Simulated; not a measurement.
# CsPbCl₃ and CsPbBr₃: how the bands change down the column

CsPbCl₃ and CsPbBr₃ in one structure type (Pm3̄m), both computed with PBE and spin–orbit coupling. They differ in one element alone, Cl and Br, which stand in one column of the periodic table. Each panel has its zero at its own valence-band top.

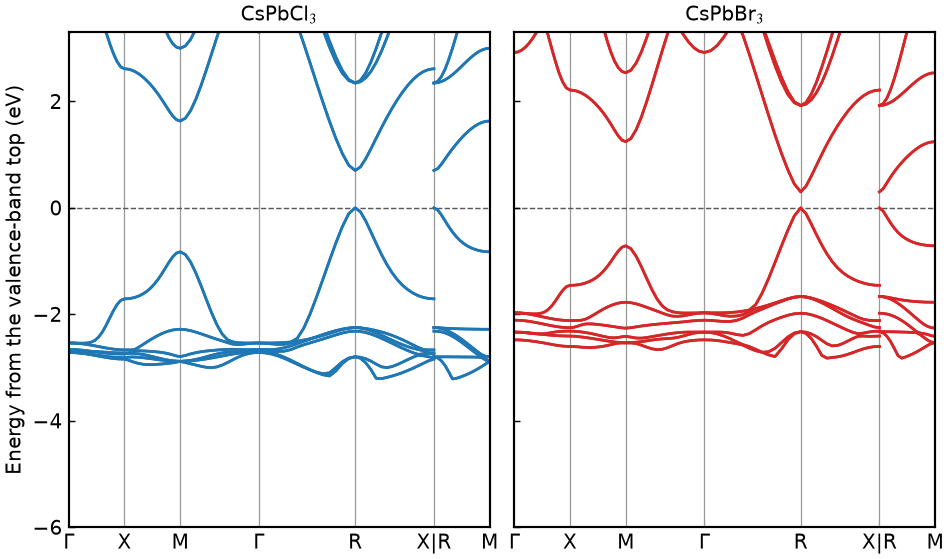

| compound | a (Å) | gap on the path (eV) | kind | valence top | conduction bottom |
| --- | --- | --- | --- | --- | --- |
| CsPbCl₃ | 5.61 | 0.70 | direct | R | R |
| CsPbBr₃ | 5.87 | 0.30 | direct | R | R |

From CsPbCl₃ to CsPbBr₃ the gap falls, from 0.70 to 0.30 eV. Both gaps are direct on this path. Spin–orbit coupling is included.

Wall times of the underlying runs (SCF, bands and DOS, PBE, spin-orbit, 5 atoms, cutoff 420 eV, dense mesh 8×8×8), on shared hosts:

| formula | k-mesh | hardware | wall time |
| --- | --- | --- | --- |
| CsPbCl3 | 6×6×6 | 4 threads of Intel Xeon Platinum 8375C at 2.90GHz (Ice Lake) | 81 s |
| CsPbBr3 | 4×4×4 | 2 threads of Arm Neoverse V2 | 4.6 min |
